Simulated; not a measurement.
# The substitutional impurity P_Ga in GaN (P6_3mc) at charge +1

How does the lattice of GaN (P6_3mc) respond to P_Ga at charge +1, and which states lie at the filling edge? The model is a cell of 72 host atoms with 1 Ga taken out and 1 P put in.

Main program and level: unnamed code; plane-wave PAW DFT, r2SCAN; relaxation and single points of a defect supercell at fixed charge in a uniform background.

### Step 1. Starting point

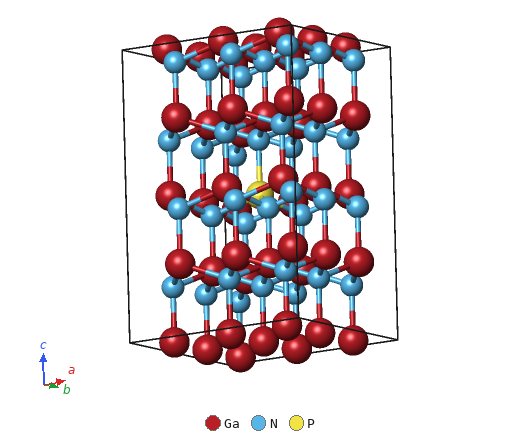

The cell as given, from a free direction (gallium red, nitrogen blue, phosphorus yellow). Some periodic images of atoms are drawn too.

The cell holds 72 atoms: 35 Ga, 36 N and 1 P. Cell: a = 9.550 Å, b = 9.550 Å, c = 10.368 Å, α = 90.0°, β = 90.0°, γ = 120.0°. It derives from GaN (space group P6_3mc). Nearest the centre at fractional (0.444, 0.556, 0.500): P34 at 0.00 Å, N11 at 1.95 Å, N43 at 1.95 Å, N35 at 1.95 Å, N40 at 1.95 Å, Ga9 at 3.18 Å, Ga13 at 3.18 Å, Ga41 at 3.18 Å. The cell carries charge +1.

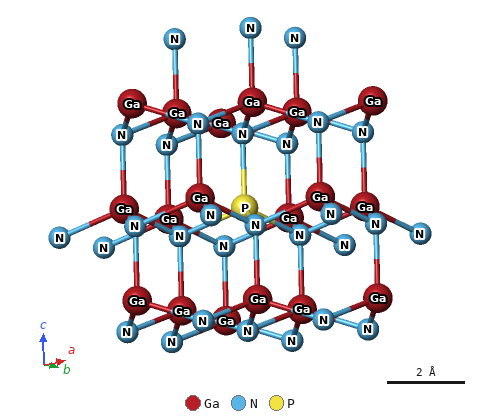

The atoms within 5 Å of the centre.

As a file:

```xyz
72
Lattice="9.5498 0.0000 0.0000 -4.7749 8.2704 0.0000 0.0000 0.0000 10.3677" Properties=species:S:1:pos:R:3 pbc="T T T"
Ga    1.5916    0.9189    2.5873
Ga    0.0000    1.8379    5.1792
N     1.5916    0.9189    4.5405
N     0.0000    1.8379    1.9486
Ga    1.5916    0.9189    7.7711
Ga    0.0000    1.8379   10.3630
N     1.5916    0.9189    9.7243
N     0.0000    1.8379    7.1324
Ga    0.0000    3.6757    2.5873
Ga   -1.5916    4.5947    5.1792
N     0.0000    3.6757    4.5405
N    -1.5916    4.5947    1.9486
Ga    0.0000    3.6757    7.7711
Ga   -1.5916    4.5947   10.3630
N     0.0000    3.6757    9.7243
N    -1.5916    4.5947    7.1324
Ga   -1.5916    6.4325    2.5873
Ga   -3.1833    7.3515    5.1792
N    -1.5916    6.4325    4.5405
N    -3.1833    7.3515    1.9486
Ga   -1.5916    6.4325    7.7711
Ga   -3.1833    7.3515   10.3630
N    -1.5916    6.4325    9.7243
N    -3.1833    7.3515    7.1324
Ga    4.7749    0.9189    2.5873
Ga    3.1833    1.8379    5.1792
N     4.7749    0.9189    4.5405
N     3.1833    1.8379    1.9486
Ga    4.7749    0.9189    7.7711
Ga    3.1833    1.8379   10.3630
N     4.7749    0.9189    9.7243
N     3.1833    1.8379    7.1324
Ga    3.1833    3.6757    2.5873
P     1.5916    4.5947    5.1792
N     3.1833    3.6757    4.5405
N     1.5916    4.5947    1.9486
Ga    3.1833    3.6757    7.7711
Ga    1.5916    4.5947   10.3630
N     3.1833    3.6757    9.7243
N     1.5916    4.5947    7.1324
Ga    1.5916    6.4325    2.5873
Ga    0.0000    7.3515    5.1792
N     1.5916    6.4325    4.5405
N     0.0000    7.3515    1.9486
Ga    1.5916    6.4325    7.7711
Ga    0.0000    7.3515   10.3630
N     1.5916    6.4325    9.7243
N     0.0000    7.3515    7.1324
Ga    7.9582    0.9189    2.5873
Ga    6.3665    1.8379    5.1792
N     7.9582    0.9189    4.5405
N     6.3665    1.8379    1.9486
Ga    7.9582    0.9189    7.7711
Ga    6.3665    1.8379   10.3630
N     7.9582    0.9189    9.7243
N     6.3665    1.8379    7.1324
Ga    6.3665    3.6757    2.5873
Ga    4.7749    4.5947    5.1792
N     6.3665    3.6757    4.5405
N     4.7749    4.5947    1.9486
Ga    6.3665    3.6757    7.7711
Ga    4.7749    4.5947   10.3630
N     6.3665    3.6757    9.7243
N     4.7749    4.5947    7.1324
Ga    4.7749    6.4325    2.5873
Ga    3.1833    7.3515    5.1792
N     4.7749    6.4325    4.5405
N     3.1833    7.3515    1.9486
Ga    4.7749    6.4325    7.7711
Ga    3.1833    7.3515   10.3630
N     4.7749    6.4325    9.7243
N     3.1833    7.3515    7.1324
```

Screening for the image-charge correction: ε∞ = (5.83, 5.83, 6.02), ε0 = (10.10, 10.10, 11.19), computed on the host (DFPT, PBEsol, on the r2SCAN cell), and a cell off the functional's own equilibrium shifts the ionic part.

The cell's shortest repeat is 9.5 Å.

The total moment is held at 1 μB.

### Step 2. Relaxation, r2SCAN

Random displacements of about 0.05 Å break the site symmetry at the start, so that the relaxation can reach a distorted minimum if there is one. Forces are taken at one point at (¼, ¼, ¼). The cell holds 1 electron fewer than the neutral one, with a uniform background that keeps it neutral on the whole. The electron count is odd, so at least one spin is unpaired; this run locks the moment at 1 μB.

qp1_M1.relax/input.yaml

```yaml
crystal:
  lattice:
    - [9.54981763, 0.0, 0.0]
    - [-4.77490882, 8.27038467, 0.0]
    - [0.0, 0.0, 10.36766323]
  atoms:
    - { symbol: Ga, position: [0.22222222, 0.11111111, 0.24955312] }
    - { symbol: Ga, position: [0.11111111, 0.22222222, 0.49955312] }
    - { symbol: "N", position: [0.22222222, 0.11111111, 0.43794688] }
    - { symbol: "N", position: [0.11111111, 0.22222222, 0.18794688] }
    - { symbol: Ga, position: [0.22222222, 0.11111111, 0.74955312] }
    - { symbol: Ga, position: [0.11111111, 0.22222222, 0.99955312] }
    - { symbol: "N", position: [0.22222222, 0.11111111, 0.93794688] }
    - { symbol: "N", position: [0.11111111, 0.22222222, 0.68794688] }
    - { symbol: Ga, position: [0.22222222, 0.44444444, 0.24955312] }
    - { symbol: Ga, position: [0.11111111, 0.55555556, 0.49955312] }
    - { symbol: "N", position: [0.22222222, 0.44444444, 0.43794688] }
    - { symbol: "N", position: [0.11111111, 0.55555556, 0.18794688] }
    - { symbol: Ga, position: [0.22222222, 0.44444444, 0.74955312] }
    - { symbol: Ga, position: [0.11111111, 0.55555556, 0.99955312] }
    - { symbol: "N", position: [0.22222222, 0.44444444, 0.93794688] }
    - { symbol: "N", position: [0.11111111, 0.55555556, 0.68794688] }
    - { symbol: Ga, position: [0.22222222, 0.77777778, 0.24955312] }
    - { symbol: Ga, position: [0.11111111, 0.88888889, 0.49955312] }
    - { symbol: "N", position: [0.22222222, 0.77777778, 0.43794688] }
    - { symbol: "N", position: [0.11111111, 0.88888889, 0.18794688] }
    - { symbol: Ga, position: [0.22222222, 0.77777778, 0.74955312] }
    - { symbol: Ga, position: [0.11111111, 0.88888889, 0.99955312] }
    - { symbol: "N", position: [0.22222222, 0.77777778, 0.93794688] }
    - { symbol: "N", position: [0.11111111, 0.88888889, 0.68794688] }
    - { symbol: Ga, position: [0.55555556, 0.11111111, 0.24955312] }
    - { symbol: Ga, position: [0.44444444, 0.22222222, 0.49955312] }
    - { symbol: "N", position: [0.55555556, 0.11111111, 0.43794688] }
    - { symbol: "N", position: [0.44444444, 0.22222222, 0.18794688] }
    - { symbol: Ga, position: [0.55555556, 0.11111111, 0.74955312] }
    - { symbol: Ga, position: [0.44444444, 0.22222222, 0.99955312] }
    - { symbol: "N", position: [0.55555556, 0.11111111, 0.93794688] }
    - { symbol: "N", position: [0.44444444, 0.22222222, 0.68794688] }
    - { symbol: Ga, position: [0.55555556, 0.44444444, 0.24955312] }
    - { symbol: P, position: [0.44444444, 0.55555556, 0.49955312] }
    - { symbol: "N", position: [0.55555556, 0.44444444, 0.43794688] }
    - { symbol: "N", position: [0.44444444, 0.55555556, 0.18794688] }
    - { symbol: Ga, position: [0.55555556, 0.44444444, 0.74955312] }
    - { symbol: Ga, position: [0.44444444, 0.55555556, 0.99955312] }
    - { symbol: "N", position: [0.55555556, 0.44444444, 0.93794688] }
    - { symbol: "N", position: [0.44444444, 0.55555556, 0.68794688] }
    - { symbol: Ga, position: [0.55555556, 0.77777778, 0.24955312] }
    - { symbol: Ga, position: [0.44444444, 0.88888889, 0.49955312] }
    - { symbol: "N", position: [0.55555556, 0.77777778, 0.43794688] }
    - { symbol: "N", position: [0.44444444, 0.88888889, 0.18794688] }
    - { symbol: Ga, position: [0.55555556, 0.77777778, 0.74955312] }
    - { symbol: Ga, position: [0.44444444, 0.88888889, 0.99955312] }
    - { symbol: "N", position: [0.55555556, 0.77777778, 0.93794688] }
    - { symbol: "N", position: [0.44444444, 0.88888889, 0.68794688] }
    - { symbol: Ga, position: [0.88888889, 0.11111111, 0.24955312] }
    - { symbol: Ga, position: [0.77777778, 0.22222222, 0.49955312] }
    - { symbol: "N", position: [0.88888889, 0.11111111, 0.43794688] }
    - { symbol: "N", position: [0.77777778, 0.22222222, 0.18794688] }
    - { symbol: Ga, position: [0.88888889, 0.11111111, 0.74955312] }
    - { symbol: Ga, position: [0.77777778, 0.22222222, 0.99955312] }
    - { symbol: "N", position: [0.88888889, 0.11111111, 0.93794688] }
    - { symbol: "N", position: [0.77777778, 0.22222222, 0.68794688] }
    - { symbol: Ga, position: [0.88888889, 0.44444444, 0.24955312] }
    - { symbol: Ga, position: [0.77777778, 0.55555556, 0.49955312] }
    - { symbol: "N", position: [0.88888889, 0.44444444, 0.43794688] }
    - { symbol: "N", position: [0.77777778, 0.55555556, 0.18794688] }
    - { symbol: Ga, position: [0.88888889, 0.44444444, 0.74955312] }
    - { symbol: Ga, position: [0.77777778, 0.55555556, 0.99955312] }
    - { symbol: "N", position: [0.88888889, 0.44444444, 0.93794688] }
    - { symbol: "N", position: [0.77777778, 0.55555556, 0.68794688] }
    - { symbol: Ga, position: [0.88888889, 0.77777778, 0.24955312] }
    - { symbol: Ga, position: [0.77777778, 0.88888889, 0.49955312] }
    - { symbol: "N", position: [0.88888889, 0.77777778, 0.43794688] }
    - { symbol: "N", position: [0.77777778, 0.88888889, 0.18794688] }
    - { symbol: Ga, position: [0.88888889, 0.77777778, 0.74955312] }
    - { symbol: Ga, position: [0.77777778, 0.88888889, 0.99955312] }
    - { symbol: "N", position: [0.88888889, 0.77777778, 0.93794688] }
    - { symbol: "N", position: [0.77777778, 0.88888889, 0.68794688] }
  host:
    repeats: [3, 3, 2]
    atoms:
      - { symbol: Ga, position: [0.66666667, 0.33333333, 0.49910624] }
      - { symbol: Ga, position: [0.33333333, 0.66666667, 0.99910624] }
      - { symbol: "N", position: [0.66666667, 0.33333333, 0.87589376] }
      - { symbol: "N", position: [0.33333333, 0.66666667, 0.37589376] }
total_charge: 1
basis:
  ecutwfc: 500
  xc_grid: 2
hamiltonian:
  xc: r2scan
  pseudopotentials: { kind: paw, paw: { folder: soft_1 } }
kpoints:
  mp_grid: { grid: [1, 1, 1], shift: [0.25, 0.25, 0.25] }
magnetization:
  spin_polarized: true
  initial_magnetization: 1
  spin_locking: { lock_magnetization: hard }
scf:
  occupations: { method: fixed }
  max_iter: 80
output:
  forces: true
  charged_corrections:
    epsilon: [5.83, 5.83, 6.02]
    static_epsilon: [10.1, 10.1, 11.19]
    defect_position: [0.444444, 0.555556, 0.499553]
relax:
  f_tol: 0.02
  max_steps: 80
  random_displacement: { amplitude: 0.05, seed: 3168 }
checkpoint:
  write: "../qp1_M1.relax.run"
  compress: false
  write_wavefunctions: true
  write_every: 100000
```

The run is started by

```sh
$ dft run input.yaml --threads 8 --pin off --max-ram 15073MiB --backend cpu --events-out ev --progress --plain --runs-dir out
```

Numbers of over 12 decimals in the logs are rounded to 6 here.

What it wrote:

```text
[... repeated set-up lines and file paths are left out, and long positions are rounded to six places ...]
Warning: This run holds its total moment fixed (magnetization.spin_locking.lock_magnetization: hard) and mixes its density by anderson or broyden (scf.mixing.algorithm, typed or taken by auto). [...]
Engine: dft, aarch64-unknown-linux-gnu
Pseudopotentials: kind: paw
Pseudopotential: Ga, paw, valence charge 13, recommended cutoff 500 eV (meta_gga), soft_1/Ga.paw
Pseudopotential: N, paw, valence charge 5, recommended cutoff 500 eV (meta_gga), soft_1/N.paw
Pseudopotential: P, paw, valence charge 5, recommended cutoff 500 eV (meta_gga), soft_1/P.paw
Functional definition: r2SCAN
  parameter k0 = 0.174
  parameter k1 = 0.065
  parameter a1 = 4.9479
  exchange = r2scan_x(k0 = k0, k1 = k1, a1 = a1)
  correlation = r2scan_c
Crystal: 72 atoms, lattice volume = 818.845 Å³
Basis set: ecut = 500 eV, 20899 PW (Γ), exchange–correlation on 144×144×160 points (8 copies of the dense FFT grid, shifted against one another)
Bands: 392, of which v1, the nominal top of the filled ones, is band 320 counted from 1 (319 counted from 0)
Symmetry: 1 space group operations
k-points: 1
Non-local potential: Ga, projectors of the file, l = 0: 2, l = 1: 2, l = 2: 3, l = 3: 1
Non-local potential: N, projectors of the file, l = 0: 2, l = 1: 2, l = 2: 1
Non-local potential: P, projectors of the file, l = 0: 2, l = 1: 2, l = 2: 1
PAW form: soft (Blöchl's): semilocal exchange-correlation on the pseudo side does not see the compensation charge
PAW frozen core: Ga, regenerated for the run's functional (the file was generated under x = pbe(κ = 0.804, μ = 0.219515), c = pbe(β = 0.066725))
PAW frozen core: N, regenerated for the run's functional (the file was generated under x = pbe(κ = 0.804, μ = 0.219515), c = pbe(β = 0.066725))
PAW frozen core: P, regenerated for the run's functional (the file was generated under x = pbe(κ = 0.804, μ = 0.219515), c = pbe(β = 0.066725))
PAW one-centre angular grid: Ga, 590 points (default); XC on 160 Gauss nodes
PAW one-centre angular grid: N, 302 points (default); XC on 160 Gauss nodes
PAW one-centre angular grid: P, 302 points (default); XC on 160 Gauss nodes
Initial density: superposition of atomic densities (chi_scale 0.1, normalization cell, long waves kept (reshape's long-wave potential 0.29 eV rms))
Starting moments: Σ|m| = 1 μB on 72 of 72 sites
Initial wavefunctions: pseudopotential atomic-orbital guess
Functional: x = r2scan, c = r2scan; τ floored in thin density (d = 2e-4 eV/Å³)
SCF iter   1: F=—  HF=-147350.362458 eV  |F-HF|=—  |Δ(HF+E_count)|=         —  Δρ=6.21e-2 (↑6.03e-2 ↓6.21e-2)  dr2=1.15e2  dr2_τ=2.58e0  dr2_m=2.02e-2  M=1.000 μB ∫|m|=1.035 μB  β_m=1.20  ethr=3.10e-3  ⟨swp⟩=5.0  Hψ=2070  notcnv=0  defer=138
preconditioner: auto → Resta (q_TF=auto, 2.618 Å⁻¹)  ε∞=4.3  [insulator: Δε(μ)=0.774 eV  Ē_g=18.023 eV  n_scr=236 (ndim 8)  ℏωp=32.8 eV  f_vac=0.000  ε∞_Penn≈4.3]
spin=Collinear: Resta preconditioning applied to the charge; magnetization (m = ρ↑ − ρ↓) channel mixes plain (no charge-response kernel on spin).
SCF iter   2: F=—  HF=-147330.729202 eV  |F-HF|=—  |Δ(HF+E_count)|=    1.96e1  Δρ=3.86e-2 (↑3.86e-2 ↓3.83e-2)  dr2=3.90e1  dr2_τ=1.47e-1  dr2_m=3.80e-2  M=1.000 μB ∫|m|=1.101 μB  β_m=1.20  ethr=3.10e-3  ⟨swp⟩=2.5  Hψ=1493  notcnv=0  defer=138  κ⁻¹=1.0e0(r=1)
SCF iter   3: F=—  HF=-147326.397272 eV  |F-HF|=—  |Δ(HF+E_count)|=    4.33e0  Δρ=1.75e-2 (↑1.72e-2 ↓1.75e-2)  dr2=5.50e0  dr2_τ=3.40e-2  dr2_m=7.12e-3  M=1.000 μB ∫|m|=1.318 μB  β_m=1.20  ethr=3.10e-3  ⟨swp⟩=3.5  Hψ=1841  notcnv=0  defer=140  κ⁻¹=6.3e-2(r=2)
SCF iter   4: F=—  HF=-147326.148072 eV  |F-HF|=—  |Δ(HF+E_count)|=   2.49e-1  Δρ=9.93e-3 (↑9.93e-3 ↓9.79e-3)  dr2=1.87e0  dr2_τ=1.61e-2  dr2_m=1.36e-3  M=1.000 μB ∫|m|=1.228 μB  β_m=1.20  ethr=8.61e-4  ⟨swp⟩=2.5  Hψ=863  notcnv=0  defer=141  κ⁻¹=1.0e-2(r=3)
[...]
Magnetization: 1.0000 μB (320.0000 up, 319.0000 down)
Absolute magnetization: 1.1683 μB (∫|ρ↑−ρ↓|, with the PAW one-centre terms)
Spin contamination: 0.0064 ħ² per cell (⟨S²⟩ above its minimum at these occupations)
Per-site moments (μB) at R_I (Å): [(8.258955826025011e-5, 0.800718), (-0.00148539, 0.783308), (-0.00157228, 0.795931), [... 69 left out ...]
Free energy (F): -147328.388864 eV
Harris-Foulkes:  -147328.388864 eV  (|F-HF|=7.48e-9)
Internal energy: -147328.388864 eV  (E = F + TS)
E sigma→0 (E₀):  -147328.388864 eV
Fermi energy:    11.685733 (↑ 11.685733, ↓ 9.118616) eV
--- Per-component energies (eV) ---
  E_band       = -537.458047
  E_kinetic    = 8600.219451
  E_local      = -50449.151678  (includes V_loc(G=0)·N_el)
  E_nonlocal   = -1792.234421
  E_hartree    = 31859.139556
  E_xc         = -4172.186380
  E_vxc        = -5036.125066  (∫ρ·V_xc dr)
  E_paw        = -75644.686450  (= ΣΔE_a)
  E_vpaw       = -15852.823597  (= ΣTr[D̂ρ^β])
  E_aug_tail   = 0.000838  (compensation charges beyond the density's cutoff)
  E_vtau       = 274.376947  (kinetic-family band-sum trace: ∫τ·v_τ [+ j·A + Jᵃ·Aᵃ] dr)
  E_ewald      = -55705.477318
  E_core_change = -24.012462  (= ΣΔE_core)
  E_smearing   = -0.000000  (= −TS)
  E_closure    = 0.000000  (closes the sum)
  E_deformation_potential = 18.021762  (in the stress; not in F)
  Σ components = -147328.388864   (vs F -147328.388864, Δ=0.00e0)
--- Forces (eV/Å), atoms counted from 1 ---
  atom   1  Ga    -0.00187123    -0.00176725     0.00227694
  atom   2  Ga     0.00053074     0.00172259     0.00070583
  [... 6 atoms left out ...]
  atom   9  Ga    -0.00102748     0.00171645     0.00029382
  [... 1 atom left out ...]
  atom  11  N     -0.00240962    -0.00116974     0.00149265
  [... 1 atom left out ...]
  atom  13  Ga     0.00491050    -0.00032748    -0.00214927
  [... 19 atoms left out ...]
  atom  33  Ga     0.00031014    -0.00086257    -0.00231258
  atom  34  P     -0.00327101    -0.00436022     0.01649694
  atom  35  N      0.00554765    -0.00339098    -0.00122909
  [... 4 atoms left out ...]
  atom  40  N     -0.00220022     0.00034143    -0.00852466
  atom  41  Ga    -0.00363764     0.00131509    -0.00243157
  [... 1 atom left out ...]
  atom  43  N     -0.00140741     0.00551715    -0.00016580
  [... 1 atom left out ...]
  atom  45  Ga    -0.00171049    -0.00365429    -0.00092467
  [... 27 atoms left out ...]
  max |Σ_I F_I| component: 2.30e-3 eV/Å
--- Charged-cell corrections in eV (Makov–Payne, q = +1.000 e, ε = [10.100, 10.100, 11.190]) ---
  F (periodic)     = -147328.388864  (uncorrected; the corrections below are reported, never added to it)
  E_corr1          = +0.209877  (monopole, q²α_M/2ε̄L, of the cell on which ε is isotropic)
  F Makov-Payne    = -147328.178987  (F + E_corr1; no measured alignment; for a localised charge, not one spread in a band: unchecked)
  no potential alignment in this run, which stands beside a crystal: run the host's input off dft write-host-input, and read the two finished runs by dft place-levels (neither reads a slab, a wire or a sheet, whose cell leaves a vacuum)
--- Band table (eV) ---
  k-point 0 ↑: bands = ["-8.5485", "-7.0965", "-6.9731", "-6.9700", [... 384 left out ...] "18.4782", "18.5926", "18.6424", "18.7825"]
  k-point 0 ↓: bands = ["-8.4062", "-7.0849", "-6.9548", "-6.9385", [... 384 left out ...] "18.5102", "18.6191", "18.6699", "18.8281"]
--- Relaxed structure (11 steps of the walk, 9 accepted, 0 SCFs on fresh bases) ---
  F+E_penalty+E_count = -147328.38886422 eV   max|allowed force component| = 1.645e-2 eV/Å
  atoms:
    - { symbol: Ga, position: [0.221246, 0.111759, 0.249410] }
    - { symbol: Ga, position: [0.105641, 0.219834, 0.498522] }
    [... 6 atoms left out ...]
    - { symbol: Ga, position: [0.214311, 0.440871, 0.245917] }
    [... 1 atom left out ...]
    - { symbol: N, position: [0.189769, 0.430199, 0.427736] }
    [... 1 atom left out ...]
    - { symbol: Ga, position: [0.223702, 0.445504, 0.745049] }
    [... 19 atoms left out ...]
    - { symbol: Ga, position: [0.553248, 0.447024, 0.249536] }
    - { symbol: P, position: [0.452914, 0.558314, 0.506010] }
    - { symbol: N, position: [0.553132, 0.461458, 0.447737] }
    [... 4 atoms left out ...]
    - { symbol: N, position: [0.457565, 0.562635, 0.674644] }
    - { symbol: Ga, position: [0.552273, 0.772125, 0.249693] }
    [... 1 atom left out ...]
    - { symbol: N, position: [0.549312, 0.755729, 0.447985] }
    [... 1 atom left out ...]
    - { symbol: Ga, position: [0.562469, 0.784660, 0.751138] }
    [... 27 atoms left out ...]
[key lines of the parts left out:]
SCF converged after 2 iterations
```

The job ended after 6.5 min (8 threads of Arm Neoverse V2, shared host; peak memory 5 GiB).

(Continued in part 2 of 2.)

[Logs are printed without paths, hosts, clocks, repeated set-up lines and the standing remarks that a program may print on its own settings, such as how far it seeks lower states.]

[Hosts, paths, dates, database ids (printed as entryN), source tags and the programs' standing remarks are cut or masked in the printed files.]

[A defect's name tells the site on which it was built; relaxed atoms can leave that site.]

[For some hosts the program warned that the k-mesh of the response run may be too coarse for force constants and the static dielectric constant; such warnings are not shown here.]
